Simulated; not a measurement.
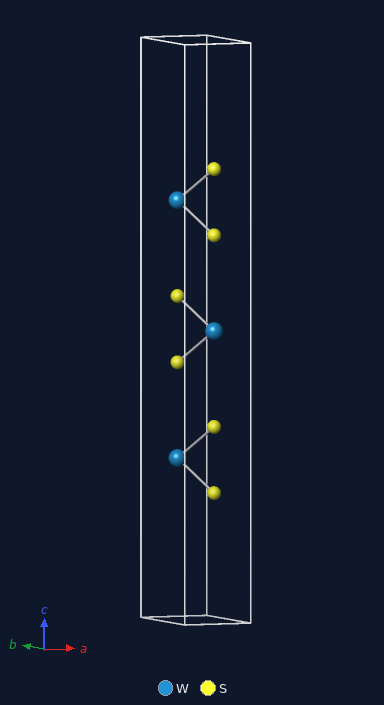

The figure gives a ball-and-stick picture of the atoms, viewed from the side at a slight tilt. Lines trace the edges of the simulation cell.

WS2, a = 3.13 Å, b = 3.13 Å, c = 27.34 Å, α = 90.00°, β = 90.00°, γ = 120.00°.

Level of theory and settings: DFT LDA, scalar-relativistic, plane waves, PAW, an energy cutoff of 420 eV, k-points on a 12×12×1 grid, no spin polarisation.

> Does it come out as a metal, or with a gap?

A semiconductor at this level, with a gap of 1.10 eV on the k-mesh (the true edges may lie between mesh points, so the gap can be somewhat smaller).

Its origin is a structure listed in the Materials Project. Relaxation method: unnamed code, DFT LDA, scalar-relativistic, plane waves, PAW.

Run time: the LDA cell relaxation behind this (9 atoms in its input) took 15 s (wall time) on 4 threads of virtual AMD Turin (Zen 5), with a peak memory of 0.68 GiB. The host was shared with other jobs. The program was a development build.
